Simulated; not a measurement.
Run report: Si₁₆HCl, single-point calculation

Si₁₆HCl (slab, 18 atoms in the cell), computed with DFT PBE, scalar-relativistic, plane waves, PAW, PAW set soft_1, no spin polarisation.

The structure derives from an entry of the Crystallography Open Database. Figures and captions count atoms from 1; the log counts them from 0 in places.

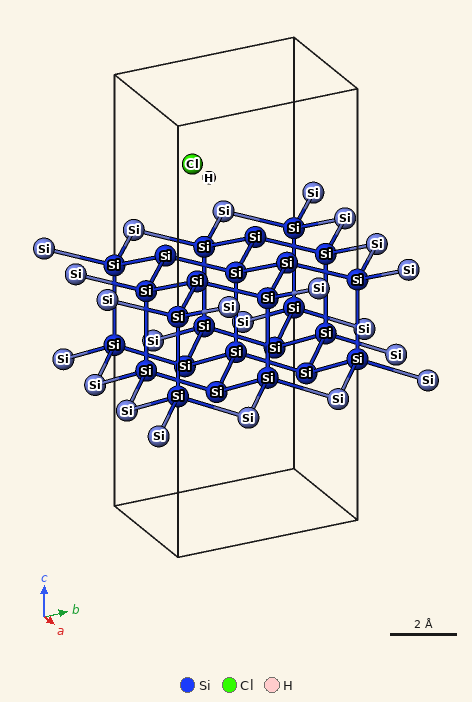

*The structure (ball-and-stick view of the cell of the calculation, with the vacuum cut short, seen slightly off an axis; neighbours outside the cell are drawn fainter). An atom can appear more than once, as a periodic image.*

Summary

- outcome: converged
- electrons treated: 72
- free energy: −11258.5742 eV
- work function, top face: 5.42 eV
- work function, bottom face: 4.89 eV
- Fermi energy: −1.734 eV
- gap on the k-point mesh: none (metallic)
- work function (upper face): 5.42 eV
- largest force (length of the vector): 2.172 eV/Å
- hardware: 1 thread of Arm Neoverse V1, 24 GiB of memory available, shared host
- wall time: 3.4 min
- peak memory: 1.4 GiB

Remarks

The program warns: the exchange-correlation potential is rough where the density is thin.

Input file
```yaml
crystal:
  lattice:
    - [7.7350710963, 0.0, 0.0]
    - [-3.8675355481, 6.6987680695, 0.0]
    - [0.0, 0.0, 21.9372968034]
  atoms:
    - { symbol: Si, position: [0.1666666667, 0.3333333333, 0.1823378712] }
    - { symbol: Si, position: [0.1666666667, 0.8333333333, 0.1823378712] }
    - { symbol: Si, position: [0.6666666667, 0.3333333333, 0.1823378712] }
    - { symbol: Si, position: [0.6666666667, 0.8333333333, 0.1823378712] }
    - { symbol: Si, position: [0.0, 0.0, 0.2183248661] }
    - { symbol: Si, position: [0.0, 0.5, 0.2183248661] }
    - { symbol: Si, position: [0.5, 0.0, 0.2183248661] }
    - { symbol: Si, position: [0.5, 0.5, 0.2183248661] }
    - { symbol: Si, position: [0.0, 0.0, 0.3321460403] }
    - { symbol: Si, position: [0.0, 0.5, 0.3321460403] }
    - { symbol: Si, position: [0.5, 0.0, 0.3321460403] }
    - { symbol: Si, position: [0.5, 0.5, 0.3321460403] }
    - { symbol: Si, position: [0.3333333333, 0.1666666667, 0.3618174506] }
    - { symbol: Si, position: [0.3333333333, 0.6666666667, 0.3618174506] }
    - { symbol: Si, position: [0.8333333333, 0.1666666667, 0.3618174506] }
    - { symbol: Si, position: [0.8333333333, 0.6666666667, 0.3618174506] }
    - { symbol: Cl, position: [0.2851229501, 0.3333333333, 0.480337067] }
    - { symbol: H, position: [0.5482103832, 0.3333333333, 0.480337067] }
basis:
  ecutwfc: 420
kpoints:
  mp_grid: { grid: [6, 6, 1] }
hamiltonian:
  xc: pbe
  pseudopotentials: { kind: paw, paw: { folder: soft_1 } }
scf:
  occupations: { method: gaussian, width: 0.05 }
output:
  forces: true
  eigenvalues: true
  write_density: true
  write_potential: true
  elf: true
  volumetric_format: npy
efield:
  axis: 3
  dipole_correction: true
  ramp_width: 0.04
```

Launch command:
```bash
dft run input.yaml --threads 1 --pin off --max-ram 3072MiB --backend cpu --events-out ev --progress --plain --runs-dir out
```

What the program printed
```
Engine: dft, aarch64-unknown-linux-gnu
Pseudopotentials: kind: paw
Pseudopotential: Si, paw, valence charge 4, recommended cutoff 420 eV (normal), [file]
Pseudopotential: Cl, paw, valence charge 7, recommended cutoff 420 eV (normal), [file]
Pseudopotential: H, paw, valence charge 1, recommended cutoff 420 eV (normal), [file]
Functional definition: PBE
  parameter kappa = 0.804
  parameter beta = 0.06672455060314922
  exchange = pbe_x(kappa = kappa, mu = beta*pi^2/3)
  correlation = pbe_c(beta = beta)
Crystal: 18 atoms, lattice volume = 1136.691 Å³
Basis set: ecut = 420 eV, 22183 PW (Γ), exchange–correlation on 108×108×300 points (8 copies of the dense FFT grid, shifted against one another)
Bands: 54, of which v1, the nominal top of the filled ones, is band 36 counted from 1 (35 counted from 0)
Symmetry: 1 space group operations
Space group: P1 (ITA 1), of the structure as read, at distance tolerance 1.0e-4 Å
k-points: 20 of 36 (time reversal used)
Non-local potential: Si, projectors of the file, l = 0: 2, l = 1: 2, l = 2: 1
Non-local potential: Cl, projectors of the file, l = 0: 2, l = 1: 2, l = 2: 1
Non-local potential: H, projectors of the file, l = 0: 2, l = 1: 1
PAW form: soft (Blöchl's): semilocal exchange-correlation on the pseudo side does not see the compensation charge
PAW one-centre angular grid: Si, 110 points (default); XC on 64 Gauss nodes
PAW one-centre angular grid: Cl, 110 points (default); XC on 64 Gauss nodes
PAW one-centre angular grid: H, 110 points (default); XC on 64 Gauss nodes
Initial wavefunctions: pseudopotential atomic-orbital guess
Functional: x = pbe(κ = 0.804, μ = 0.2195149727645171), c = pbe(β = 0.06672455060314922)
SCF iter   1: F=—  HF=-11260.720885 eV  |F-HF|=—  |Δ(HF+E_count)|=         —  Δρ=2.40e-2  dr2=1.01e1  ethr=3.10e-3  p=0.000 e·Å  D=6.01e-8 V/Å  ΔV_dip=-0.00 eV  dr2_dipole=5.54e-1  V_vac-E_F(+/−)=6.11/6.11 eV  ⟨swp⟩=10.8  Hψ=7105  notcnv=0  defer=24
efield: sawtooth ramp at fractional position 0.8113 (placed from the atoms, in the widest stretch of the axis that holds none; the zero of the levels goes with the place), width 0.0400; the density the first Hamiltonian is built on has a dipole p = 0.000 e·Å; the dipole correction subtracts the counter field D = 6.01e-8 V/Å, which shifts the + side's vacuum level by -0.00 eV against the − side's; the planar-averaged density in the ramp window peaks in size at 4.2e-7 e/Å³
preconditioner: auto → LDOS  [metal: Δε(μ)=0.047 eV  Ē_g=7.173 eV  σ=0.050 eV  W_gap=0.49  n_scr=96 (ndim 8)  ℏωp=9.2 eV  f_vac=0.565  D(μ)=3.32/eV (n_scr^D=4)  β→1.0]
SCF iter   2: F=—  HF=-11263.265911 eV  |F-HF|=—  |Δ(HF+E_count)|=    2.55e0  Δρ=2.59e-2  dr2=4.55e1  ethr=3.10e-3  p=0.387 e·Å  D=6.16e-2 V/Å  ΔV_dip=-1.35 eV  dr2_dipole=1.58e1  V_vac-E_F(+/−)=3.81/5.16 eV  ⟨swp⟩=4.2  Hψ=2459  notcnv=0  defer=252  recentre
SCF iter   3: F=—  HF=-11259.221723 eV  |F-HF|=—  |Δ(HF+E_count)|=    4.04e0  Δρ=1.16e-2  dr2=5.51e0  ethr=3.10e-3  p=-0.175 e·Å  D=-2.78e-2 V/Å  ΔV_dip=0.61 eV  dr2_dipole=1.53e0  V_vac-E_F(+/−)=5.93/5.32 eV  ⟨swp⟩=4.2  Hψ=2170  notcnv=0  defer=237
SCF iter   4: F=—  HF=-11258.657792 eV  |F-HF|=—  |Δ(HF+E_count)|=   5.64e-1  Δρ=4.55e-3  dr2=8.35e-1  ethr=3.10e-3  p=-0.153 e·Å  D=-2.43e-2 V/Å  ΔV_dip=0.53 eV  dr2_dipole=1.62e-1  V_vac-E_F(+/−)=5.57/5.04 eV  ⟨swp⟩=2.1  Hψ=1328  notcnv=0  defer=233
SCF iter   5: F=—  HF=-11258.571892 eV  |F-HF|=—  |Δ(HF+E_count)|=   8.59e-2  Δρ=1.05e-3  dr2=3.68e-2  ethr=1.16e-3  p=-0.112 e·Å  D=-1.79e-2 V/Å  ΔV_dip=0.39 eV  dr2_dipole=1.24e-2  V_vac-E_F(+/−)=5.40/5.01 eV  ⟨swp⟩=1.9  Hψ=888  notcnv=0  defer=258
SCF iter   6: F=—  HF=-11258.574227 eV  |F-HF|=—  |Δ(HF+E_count)|=   2.34e-3  Δρ=9.90e-4  dr2=2.48e-2  ethr=5.11e-5  p=-0.141 e·Å  D=-2.24e-2 V/Å  ΔV_dip=0.49 eV  dr2_dipole=3.23e-3  V_vac-E_F(+/−)=5.40/4.91 eV  ⟨swp⟩=3.3  Hψ=2169  notcnv=0  defer=216
SCF iter   7: F=—  HF=-11258.573916 eV  |F-HF|=—  |Δ(HF+E_count)|=   3.11e-4  Δρ=2.55e-4  dr2=1.28e-3  ethr=3.44e-5  p=-0.142 e·Å  D=-2.26e-2 V/Å  ΔV_dip=0.50 eV  dr2_dipole=7.22e-5  V_vac-E_F(+/−)=5.41/4.91 eV  ⟨swp⟩=1.0  Hψ=864  notcnv=0  defer=216
SCF iter   8: F=—  HF=-11258.574268 eV  |F-HF|=—  |Δ(HF+E_count)|=   3.52e-4  Δρ=1.49e-4  dr2=7.05e-4  ethr=1.78e-6  p=-0.146 e·Å  D=-2.32e-2 V/Å  ΔV_dip=0.51 eV  dr2_dipole=8.67e-5  V_vac-E_F(+/−)=5.41/4.90 eV  ⟨swp⟩=2.5  Hψ=1512  notcnv=0  defer=216
SCF iter   9: F=—  HF=-11258.574291 eV  |F-HF|=—  |Δ(HF+E_count)|=   2.35e-5  Δρ=6.23e-5  dr2=6.61e-5  ethr=9.80e-7  p=-0.150 e·Å  D=-2.38e-2 V/Å  ΔV_dip=0.52 eV  dr2_dipole=1.39e-8  V_vac-E_F(+/−)=5.42/4.89 eV  ⟨swp⟩=2.1  Hψ=1366  notcnv=0  defer=216
SCF iter  10: F=—  HF=-11258.574168 eV  |F-HF|=—  |Δ(HF+E_count)|=   1.23e-4  Δρ=2.50e-5  dr2=3.22e-5  ethr=9.18e-8  p=-0.151 e·Å  D=-2.40e-2 V/Å  ΔV_dip=0.53 eV  dr2_dipole=1.07e-5  V_vac-E_F(+/−)=5.42/4.89 eV  ⟨swp⟩=2.0  Hψ=1369  notcnv=0  defer=216
SCF iter  11: F=—  HF=-11258.574170 eV  |F-HF|=—  |Δ(HF+E_count)|=   1.79e-6  Δρ=1.46e-5  dr2=4.18e-6  ethr=4.47e-8  p=-0.151 e·Å  D=-2.41e-2 V/Å  ΔV_dip=0.53 eV  dr2_dipole=6.76e-8  V_vac-E_F(+/−)=5.42/4.89 eV  ⟨swp⟩=1.0  Hψ=864  notcnv=0  defer=216
SCF iter  12: F=—  HF=-11258.574172 eV  |F-HF|=—  |Δ(HF+E_count)|=   1.29e-6  Δρ=6.16e-6  dr2=1.38e-6  ethr=5.81e-9  p=-0.151 e·Å  D=-2.41e-2 V/Å  ΔV_dip=0.53 eV  dr2_dipole=2.26e-7  V_vac-E_F(+/−)=5.42/4.89 eV  ⟨swp⟩=2.1  Hψ=1318  notcnv=0  defer=216
SCF iter  13: F=—  HF=-11258.574172 eV  |F-HF|=—  |Δ(HF+E_count)|=   3.06e-7  Δρ=2.32e-6  dr2=1.69e-7  ethr=1.92e-9  p=-0.152 e·Å  D=-2.41e-2 V/Å  ΔV_dip=0.53 eV  dr2_dipole=1.72e-8  V_vac-E_F(+/−)=5.42/4.89 eV  ⟨swp⟩=1.5  Hψ=1072  notcnv=0  defer=216
SCF iter  14: F=-11258.574172 eV  HF=-11258.574172 eV  |F-HF|=1.35e-9  |Δ(HF+E_count)|=   9.43e-8  Δρ=8.72e-7  dr2=2.58e-8  ethr=1.39e-10  p=-0.152 e·Å  D=-2.41e-2 V/Å  ΔV_dip=0.53 eV  dr2_dipole=4.84e-9  V_vac-E_F(+/−)=5.42/4.89 eV  ⟨swp⟩=27.4  Hψ=12418  notcnv=0
SCF 1 converged in 14 iterations: F = -11258.574172 eV  dr2 = 2.58e-8
  greatest PAW one-centre occupation: 0.912 electrons in one spin orbital (limit 2), on the Cl atom at site 16 (counted from 0), in its partial waves of l = 0
```

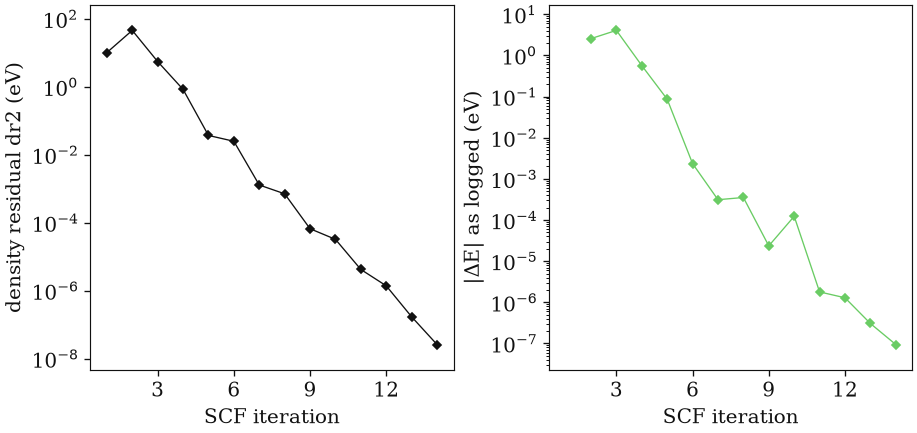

*Convergence of the self-consistent field: density residual dr2 and size of the energy change against the SCF iteration.*

The residual comes down, with one marked jump up, by a factor of about 5, at step 2.

```
WARN: The output density's exchange-correlation potential varies sharply where the density is thin. Do not read a vacuum level from v_tot or v_xc, or from such a field of the output density. On a cell that repeats whose density bears no net charge and no dipole along the vacuum's axis use v_es (v_loc + v_h of the components); under efield.dipole_correction with no amplitude use v_es + v_field, which holds any external_charges[].barrier, or the levels of the report's work_function block, which leave it out; under a non-zero efield.amplitude the vacuum is tilted and has no level; on a cell that repeats and bears such a dipole with no correction it is tilted too, and efield.dipole_correction with no amplitude gives each side of its ramp a level where efield: is served; in a cell that repeats whose density bears a net charge (total_charge, or a fill off its count) it is curved and has none; of a slab under crystal.periodic whose density bears no net charge use v_es, which has a level on each side, short of where the two are joined; of another it falls or rises all the way out and has none; of a slab beside external_charges read slab_vacuum_level instead, which it has where they leave it neutral. The grid or the basis barely resolves most such structure, and the values can differ between equally converged runs; as a rule a tighter scf.convergence.dr2_threshold does not remove it. Where the density itself ripples (under the LDA too) a higher basis.ecutwfc lessens it. The files hold the spikes' plane waves up to the density's cutoff. Files: v_tot_of_output_density and the like, and their columns of v_z.tsv (output.write_potential); v_xc_of_output_density and the like, and their columns of v_comp_z.tsv (output.write_potential_components). Measured: with its Gaussian average of σ = 0.25 Å subtracted twice, the exchange-correlation potential is over 0.1 eV at 174 of the grid points where the equally averaged density (valence and model cores) is under 1e-3 e/Å³, and 0.233 eV at the most among them, at an averaged density of 1.0e-3 e/Å³. The input density's (outcome.potential() and, of a run that writes arrays, v_tot and v_xc) is over 0.1 eV, so measured, at 173 points of its own thin density, 0.233 eV at the most. See output.write_potential in the manual, Limitations
SCF converged after 14 iterations
Free energy (F): -11258.574172 eV
Harris-Foulkes:  -11258.574172 eV  (|F-HF|=1.35e-9)
Internal energy: -11258.561953 eV  (E = F + TS)
E sigma→0 (E₀):  -11258.568062 eV
Entropy (-TS):   -0.012219 eV (-0.679 meV/atom)
Fermi energy:    -1.733603 eV
Dipole field:    D = -0.024090 V/Å  (p = -0.151328 e·Å, saw-weighted, corrected)
Work function:   Φ+ = 5.4175 eV   Φ− = 4.8891 eV
Levels:          The Fermi level and band energies are counted from a zero that moves with the ramp; work functions are not
--- Per-component energies (eV) ---
  E_band       = -471.784361
  E_kinetic    = 785.641571
  E_local      = -15354.912470  (includes V_loc(G=0)·N_el)
  E_nonlocal   = 394.878497
  E_hartree    = 7298.966400
  E_xc         = -1003.250921
  E_vxc        = -869.206207  (∫ρ·V_xc dr)
  E_paw        = -8840.352905  (= ΣΔE_a)
  E_vpaw       = -24.798040  (= ΣTr[D̂ρ^β])
  E_aug_tail   = 0.000147  (compensation charges beyond the density's cutoff)
  E_efield     = 0.001823  (sawtooth field / dipole correction)
  E_vefield    = -1.317316  (∫n·V_field dr)
  E_ewald      = 5460.465905
  E_smearing   = -0.012219  (= −TS)
  E_closure    = 0.000000  (closes the sum)
  Σ components = -11258.574172   (vs F -11258.574172, Δ=0.00e0)
--- Forces (eV/Å), atoms counted from 1 ---
  atom   1  Si    -0.00350888    -0.00521841     0.64363214
  atom   2  Si     0.02742909    -0.00883135     0.58426514
  atom   3  Si     0.02567666    -0.03795062     0.61533922
  atom   4  Si    -0.04742258     0.05349623     0.56105127
  atom   5  Si    -0.02408771    -0.02381227    -0.49329074
  atom   6  Si     0.01603078     0.00710794    -0.53593185
  atom   7  Si    -0.00814441    -0.00646304    -0.57844720
  atom   8  Si    -0.00199405     0.05674197    -0.43695046
  atom   9  Si    -0.12835621    -0.10999753    -0.07933783
  atom  10  Si     0.00612062    -0.01309446    -0.06737650
  atom  11  Si     0.12142186    -0.08309216    -0.00255062
  atom  12  Si     0.04435452     0.14477049    -0.29244180
  atom  13  Si    -0.05492027     0.20163294     0.24329632
  atom  14  Si    -0.00921987    -0.02595783     0.01083647
  atom  15  Si     0.00834876     0.06995313     0.09716604
  atom  16  Si    -0.00007523    -0.10278641     0.11514790
  atom  17  Cl     2.16175929    -0.19225392    -0.08890169
  atom  18  H     -2.13345830     0.07575785    -0.29554164
  max |Σ_I F_I| component: 4.59e-5 eV/Å
--- Band table (eV; the first three rows and the last of 20) ---
  k-point 0: bands = ["-16.4342", "-12.9948", "-11.8347", "-10.8412", "-10.8271", "-10.8178", "-9.8963", "-9.8578", "-9.8534", "-8.6615", "-8.6437", "-8.6330", "-8.2224", "-8.2186", "-8.2152", "-6.7480", "-5.9597", "-4.8467", "-4.6403", "-4.3912", "-4.3064", "-4.2319", "-4.2148", "-4.1727", "-4.0288", "-3.3116", "-3.3046", "-3.3023", "-3.1106", "-2.7526", "-2.7407", "-2.7372", "-2.7109", "-2.5348", "-1.9607", "-1.9596", "-1.7182", "-1.0385", "-0.9700", "-0.9349", "-0.4381", "-0.4360", "-0.4158", "-0.3609", "0.3472", "0.3619", "0.3985", "0.5510", "0.8151", "0.8532", "0.9174", "0.9807", "1.4092", "1.4179"]
  k-point 1: bands = ["-16.4341", "-12.9153", "-11.7550", "-11.1870", "-10.8807", "-10.8784", "-10.0760", "-9.8556", "-9.8377", "-8.6534", "-8.6438", "-8.4522", "-8.0159", "-8.0105", "-7.6003", "-6.7132", "-5.9685", "-4.9730", "-4.7064", "-4.6436", "-4.5336", "-4.3688", "-4.2624", "-4.1525", "-4.0369", "-3.7605", "-3.7404", "-3.3941", "-3.2455", "-3.0678", "-2.8983", "-2.5377", "-2.5002", "-2.4543", "-2.3434", "-2.0897", "-1.7183", "-1.1525", "-1.0309", "-0.9929", "-0.3478", "-0.2001", "0.0440", "0.0560", "0.4727", "0.7752", "0.8222", "0.8693", "1.0212", "1.0554", "1.1793", "1.2439", "1.5884", "1.6487"]
  k-point 2: bands = ["-16.4340", "-12.6789", "-11.7739", "-11.5165", "-10.9693", "-10.9654", "-10.6141", "-9.8484", "-9.8335", "-8.5352", "-8.5174", "-7.6723", "-7.6551", "-7.6331", "-6.6662", "-6.5763", "-5.9988", "-5.2984", "-5.1456", "-5.0270", "-4.7077", "-4.5756", "-4.5498", "-4.4754", "-4.3422", "-4.2281", "-4.0767", "-3.9491", "-3.7809", "-3.2600", "-3.0518", "-2.7206", "-2.4048", "-2.2510", "-2.0805", "-2.0167", "-1.6850", "-1.3193", "-1.2581", "-1.1674", "-0.3803", "-0.0792", "0.6467", "0.7234", "1.0921", "1.1253", "1.1516", "1.3323", "1.3544", "1.8769", "2.1297", "2.1447", "2.2724", "2.5218"]
  k-point 19: bands = ["-16.4339", "-12.3080", "-12.2757", "-11.1454", "-11.1172", "-11.0063", "-10.9988", "-9.8563", "-9.8403", "-8.4440", "-8.4092", "-7.4754", "-7.4673", "-6.9223", "-6.8533", "-5.9810", "-5.6356", "-5.5136", "-5.3972", "-5.3679", "-4.9863", "-4.8825", "-4.8618", "-4.8434", "-4.5522", "-4.5051", "-4.2384", "-4.0245", "-3.6446", "-3.6129", "-2.7620", "-2.7497", "-2.4861", "-2.3810", "-1.7523", "-1.6950", "-1.6583", "-1.5795", "-1.4668", "-0.9068", "-0.8385", "0.2945", "0.3328", "0.8716", "0.8990", "1.2118", "1.2766", "2.5822", "2.6404", "2.6686", "2.7350", "2.8099", "2.8564", "2.9192"]
```

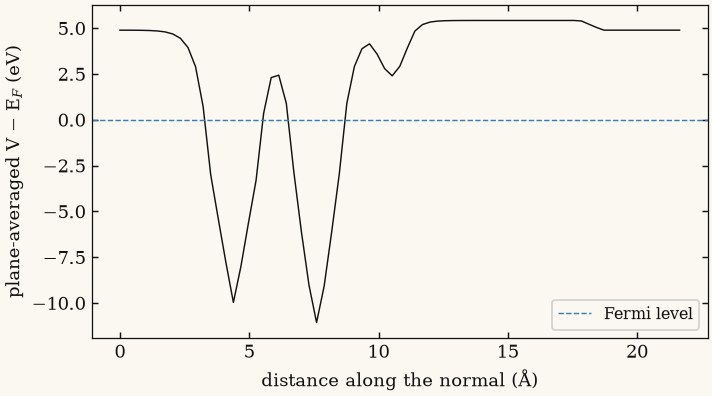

*Plane average of the electrostatic potential energy of an electron across the cell, from the Fermi level.*

The vacuum level lies 5.42 eV above the Fermi level on the upper side and 4.89 eV on the lower.

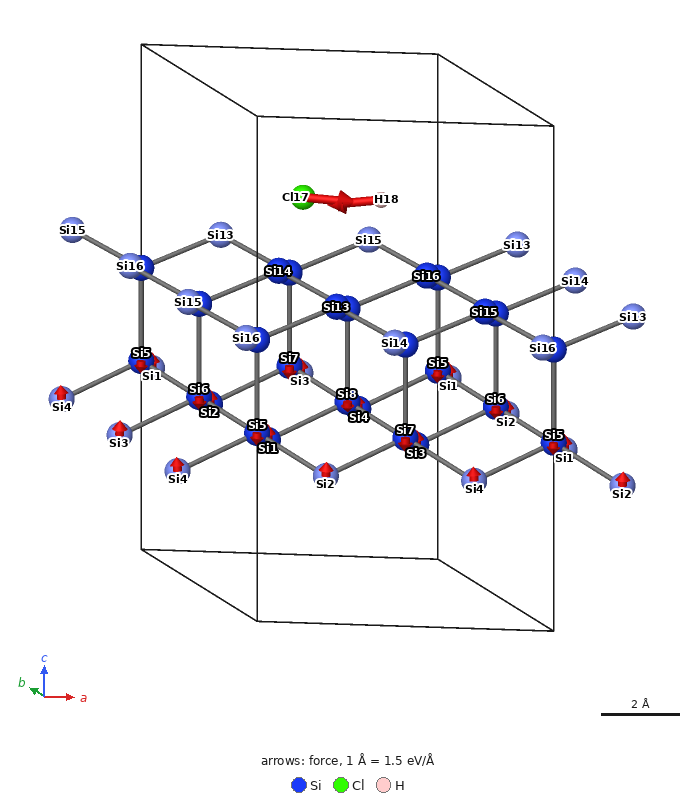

*Forces on the atoms as red arrows (ball-and-stick view of the cell of the calculation, with the vacuum cut short, seen slightly off an axis; neighbours outside the cell are drawn fainter; atoms are numbered from 1 in the order of the input); the smallest are left out.*

The largest act on Cl17 (2.17 eV/Å); H18 (2.16 eV/Å). The geometry is not a stationary point of this energy.

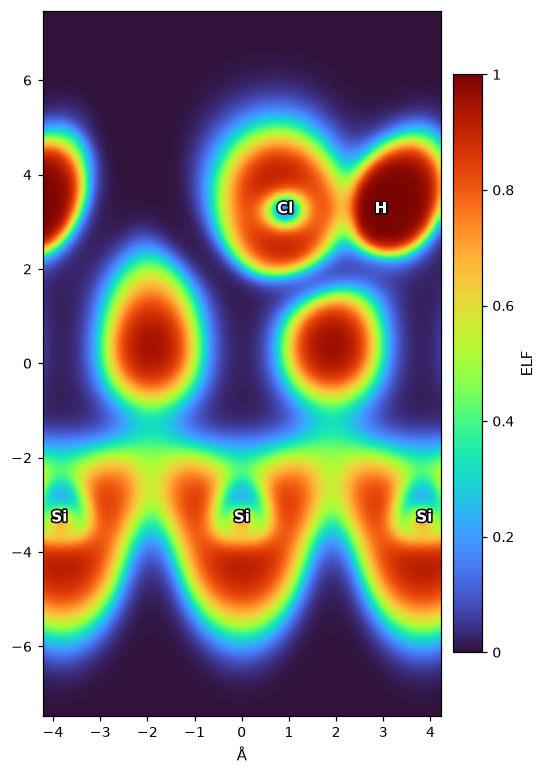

*Electron localisation function on the (010) plane of the calculation cell, a cut from vacuum to vacuum.*

Atoms in the plane: Si, Cl and H. The fields are those of the smooth PAW valence density.
